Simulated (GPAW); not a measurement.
## CsBr (Pm-3m): refractive index against wavelength

The refractive index of CsBr (Pm-3m) below the direct gap (4.53 eV on the mesh) is read from one computed spectrum, n = √(Re ε).

Cell: a, b, c = 4.286, 4.286, 4.286 Å (primitive vectors), 2 atoms.

Method: GPAW 26.7.0, PBE, RPA, k-mesh 8×8×8, local fields up to 60 eV, Lorentzian half width 0.15 eV.

Launch of the response step: `OMP_NUM_THREADS=1 python df.py`. The run took 97 s, its band step included, on 1 thread of Arm Neoverse V1 (shared host).

| wavelength (nm) | photon energy E (eV) | n |
| --- | --- | --- |
| 1064 | 1.165 | 1.6941 |
| 850 | 1.459 | 1.7004 |
| 700 | 1.771 | 1.7089 |
| 633 | 1.959 | 1.7149 |
| 532 | 2.331 | 1.7295 |
| 450 | 2.755 | ? |
| 405 | 3.061 | 1.7704 |

In the single-oscillator model n² − 1 = E₀E_d/(E₀² − E²), so 1/(n² − 1) = E₀/E_d − E²/(E₀E_d) is linear in E².

Working, on the rows shown:

| x = E² (eV²) | y = 1/(n² − 1) |
| --- | --- |
| 1.35784 | 0.534767 |
| 2.12762 | 0.52872 |
| 3.13716 | 0.520741 |
| 3.83641 | 0.51523 |
| 5.43137 | 0.502217 |
| 9.37179 | 0.468534 |

Means: x̄ = 4.2104, ȳ = 0.5117. Σ(x − x̄)(y − ȳ) = -0.3466, Σ(x − x̄)² = 41.9. Slope = -0.3466 / 41.9 = -0.008274; intercept = ȳ − slope · x̄ = 0.54654. Turned back into n, the line misses the rows shown by at most 0.00071.

Task: Fill in the last column of the withheld row.

Result: At x = 7.5912 the line gives y = 0.48373, that is 1.7514. The run gave 1.7510, so the interpolation is off by 0.00036, 0.5 % of the range in the table.

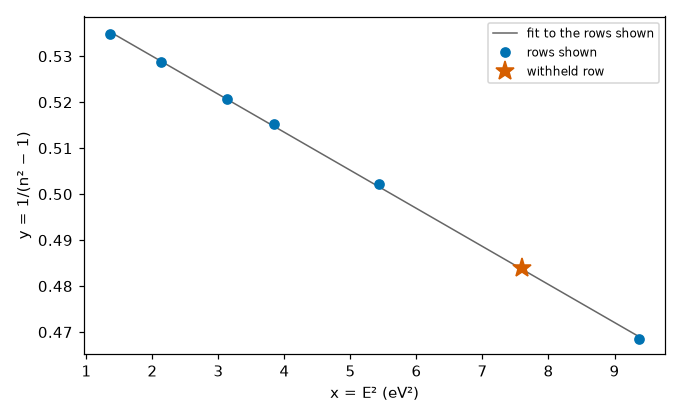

Refitted with all rows, the slope is -0.008257 and the intercept 0.5465. These give E₀ = √(intercept/−slope) = 8.14 eV and E_d = E₀/intercept = 14.9 eV; E₀ is 1.8 times the direct gap. The electronic limit at long wavelengths, without lattice vibrations, is n = √(1 + 1/intercept) = 1.682. The cell comes from an older database entry, whose edges can be off by a per cent or so. Excitons are left out; PBE gaps are as a rule too small. The values come from a sum over the points of one k-mesh and carry its error, which grows as the direct gap shrinks. Spin-orbit coupling is left out.
